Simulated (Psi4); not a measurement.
# PBE/cc-pVDZ run of C3H6O (acetone)

Aim: the vertical ionisation energy of C3H6O (acetone) at PBE/cc-pVDZ, from 2 runs. 

The calculation is run with Psi4 1.11.

2 further runs of the same task are left out: 2 set aside as unsound or not needed.

**The experiment to reproduce.**

From NIST CCCBDB, for the gas: dipole moment 2.88 D.

The results are compared with them further down.

## 1. Starting point

The species is C3H6O (10 atoms), meant as a singlet with charge 0. SMILES: `CC(C)=O`. The shape is that of a PBE0-D4/def2-TZVP optimisation.

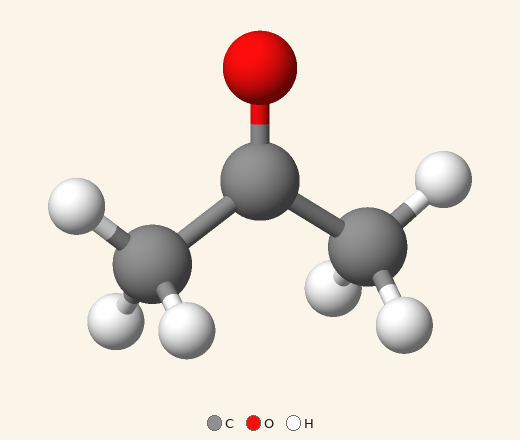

Viewed from a chosen angle; carbon grey, oxygen red, hydrogen white.

## 2. A single-point energy at PBE/cc-pVDZ

The input, job.in:

```
memory 1.6 GB

molecule m {
  0 1
  C     -0.763500     0.843700    -0.605500
  C      0.498000     0.046700    -0.400600
  C      0.525100    -0.866200     0.797100
  O      1.435000     0.134800    -1.154100
  H     -1.637300     0.186500    -0.611300
  H     -0.898500     1.540800     0.227000
  H     -0.707800     1.399400    -1.539600
  H     -0.233900    -1.646100     0.683600
  H      1.506700    -1.325600     0.895800
  H      0.276100    -0.314000     1.707400
  symmetry c1
  no_reorient
  no_com
}

set {
  basis                cc-pVDZ
  reference            rks
  puream               true
  e_convergence        1e-09
  d_convergence        1e-08
  scf_type             pk
  dft_radial_points    99
  dft_spherical_points 590
}

result, w = energy('pbe', return_wfn=True)
print_variables()
```

On the command line:

```bash
psi4 job.in job.out -n 1
```

job.out:

```text
[...]
  Running in c1 symmetry.
[...]
  Nuclear repulsion =  119.918713603368218
[...]
  Multiplicity = 1
[...]
  Nalpha       = 16
  Nbeta        = 16
[...]
    Number of basis functions: 86
[...]
   @RKS iter   1:  -192.48142125079880   -9.67662e-02   1.06873e-02 ADIIS/DIIS
[...]
   @RKS iter  11:  -192.91654149881043   -4.20641e-12   3.49617e-09 DIIS
[...]
    Orbital Energies [Eh]
    ---------------------
    Doubly Occupied:
       1A    -18.746273     2A     -9.975428     3A     -9.897004
       4A     -9.896977     5A     -0.951643     6A     -0.697948
       7A     -0.641759     8A     -0.472637     9A     -0.412203
      10A     -0.407434    11A     -0.395990    12A     -0.355361
      13A     -0.341929    14A     -0.330793    15A     -0.307476
      16A     -0.193596
[...]
  @RKS Final Energy:  -192.91654149881043
   => Energetics <=
    Nuclear Repulsion Energy =            119.9187136033682179
    One-Electron Energy =                -498.4232277815671068
    Two-Electron Energy =                 212.4487416966091757
    DFT Exchange-Correlation Energy =     -26.8607690172207505
    Empirical Dispersion Energy =           0.0000000000000000
    VV10 Nonlocal Energy =                  0.0000000000000000
    Total Energy =                       -192.9165414988104317
[...]
 Multipole Moments:
 ------------------------------------------------------------------------------------
     Multipole            Electronic (a.u.)      Nuclear  (a.u.)        Total (a.u.)
 ------------------------------------------------------------------------------------
 L = 1.  Multiply by 2.5417464519 to convert [e a0] to [Debye]
 Dipole X            :        -22.2215729           21.4349745           -0.7865984
 Dipole Y            :         -2.0855629            2.0118024           -0.0737605
 Dipole Z            :         17.8744124          -17.2416722            0.6327402
 Magnitude           :                                                    1.0121946
[...]
```

It took 22 s on 1 thread of Intel Xeon Platinum 8488C (Sapphire Rapids), shared host; peak memory 1 GiB.

## 3. The doublet cation at the same level

The input, job.dat:

```
memory 1600 mb

molecule {
  1 2
  C     -1.44280590     1.59436193    -1.14422917
  C      0.94108361     0.08825021    -0.75702429
  C      0.99229519    -1.63688077     1.50630069
  O      2.71175699     0.25473508    -2.18093292
  H     -3.09404858     0.35243392    -1.15518958
  H     -1.69791892     2.91169001     0.42896783
  H     -1.33754815     2.64448274    -2.90942234
  H     -0.44200694    -3.11067817     1.29181678
  H      2.84725035    -2.50502095     1.69281666
  H      0.52175338    -0.59337400     3.22651839
  units au
  symmetry c1
}

set globals {
  basis                cc-pVDZ
  reference            uks
  puream               true
  e_convergence        1e-09
  d_convergence        1e-08
  scf_type             pk
  dft_radial_points    99
  dft_spherical_points 590
  maxiter              200
}

e, wfn = energy('pbe', return_wfn=True)
oeprop(wfn, 'MAYER_INDICES', 'WIBERG_LOWDIN_INDICES', 'LOWDIN_CHARGES', title='PBE')
print_variables()
```

On the command line:

```bash
psi4 -n 1 job.dat job.out
```

job.out:

```text
[...]
  Running in c1 symmetry.
[...]
  Nuclear repulsion =  119.918713671535627
[...]
  Multiplicity = 2
[...]
  Nalpha       = 16
  Nbeta        = 15
[...]
    Number of basis functions: 86
[...]
   @UKS iter   1:  -192.24969425918664    1.34961e-01   9.23545e-03 DIIS/ADIIS
[...]
   @UKS iter  13:  -192.57627516520537   -1.96110e-12   5.30988e-09 DIIS
[...]
   @S^2 Observed:                7.532312141E-01
[...]
    Orbital Energies [Eh]
    ---------------------
    Alpha Occupied:
       1A    -19.135964     2A    -10.282550     3A    -10.154029
       4A    -10.154000     5A     -1.309353     6A     -0.969365
       7A     -0.898221     8A     -0.754427     9A     -0.706576
      10A     -0.686228    11A     -0.683453    12A     -0.603184
      13A     -0.595389    14A     -0.588997    15A     -0.574786
      16A     -0.542849
    Alpha Virtual:
      17A     -0.333831    18A     -0.160082    19A     -0.112571
      20A     -0.099513    21A     -0.097344    22A     -0.085425
      23A     -0.074347    24A     -0.073914    25A      0.002949
[...]
  @UKS Final Energy:  -192.57627516520537
   => Energetics <=
    Nuclear Repulsion Energy =            119.9187136715356274
    One-Electron Energy =                -489.4740452872229071
    Two-Electron Energy =                 203.4684994271158871
    DFT Exchange-Correlation Energy =     -26.4894429766339705
    Empirical Dispersion Energy =           0.0000000000000000
    VV10 Nonlocal Energy =                  0.0000000000000000
    Total Energy =                       -192.5762751652053737
[...]
 Multipole Moments:
 ------------------------------------------------------------------------------------
     Multipole            Electronic (a.u.)      Nuclear  (a.u.)        Total (a.u.)
 ------------------------------------------------------------------------------------
 L = 1.  Multiply by 2.5417464519 to convert [e a0] to [Debye]
 Dipole X            :          3.1589271           -3.9445644           -0.7856373
 Dipole Y            :          0.2965717           -0.3701609           -0.0735892
 Dipole Z            :         -2.5405751            3.1726176            0.6320425
 Magnitude           :                                                    1.0109991
[...]
```

It took 34 s on 1 thread of Intel Xeon Platinum 8488C (Sapphire Rapids), shared host; peak memory 1 GiB.

## 4. Outcome

Level: PBE/cc-pVDZ.

```
                                          quantity          value
                       singlet C3H6O: total energy  -192.91654 Eh
                      singlet C3H6O: dipole moment         2.57 D
                        singlet C3H6O: HOMO energy       -5.27 eV
                        singlet C3H6O: LUMO energy       -1.20 eV
                      singlet C3H6O: HOMO–LUMO gap        4.07 eV
                      doublet cation: total energy  -192.57628 Eh
doublet cation: HOMO energy (highest over α and β)      -14.77 eV
 doublet cation: LUMO energy (lowest over α and β)      -13.16 eV
                              doublet cation: ⟨S²⟩          0.753
vertical ionisation energy (to the doublet cation)       9.259 eV
```

What this shows: The vertical ionisation energy comes to 9.26 eV (214 kcal/mol). −ε(HOMO) before ionisation, 5.27 eV, is 3.99 eV below this ionisation energy. At PBE/cc-pVDZ: Experiment gives 2.88 D for the dipole moment (NIST CCCBDB), so the computed value is 0.31 D (11 %) too low.
